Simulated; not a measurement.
# Electron bands of PtSe₂

Two layers of PtSe₂, a = 3.724 Å in the plane. The bands below were computed with PBE and spin–orbit coupling (a plane-wave cutoff of 420 eV and 12 × 12 × 1 k-points). Zero is the top of the valence band.

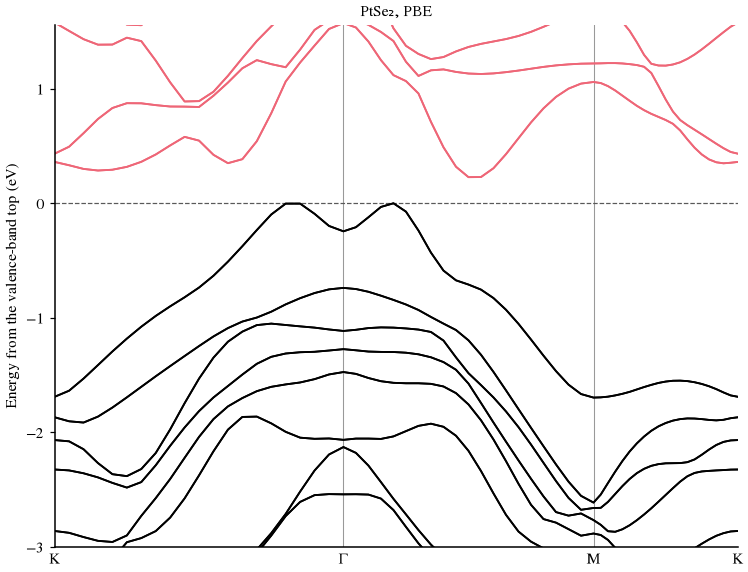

Along this path the valence-band top lies between Γ and M (about 20 % of the way from Γ) and the conduction-band bottom between M and Γ (about 50 % of the way from M). That makes an indirect gap of 0.23 eV. Vertical transitions start at 0.76 eV, between Γ and K (about 35 % of the way from Γ). Another maximum, between Γ and K (about 20 % of the way from Γ), lies only 3 meV lower. PBE as a rule gives too small a gap, so the measured one is probably larger.

Run time: 3 min on 4 threads of AMD EPYC 7R43 (Zen 3), shared host (SCF and bands, PBE, spin-orbit, PtSe2, 6 atoms, k-mesh 12×12×1, cutoff 420 eV).
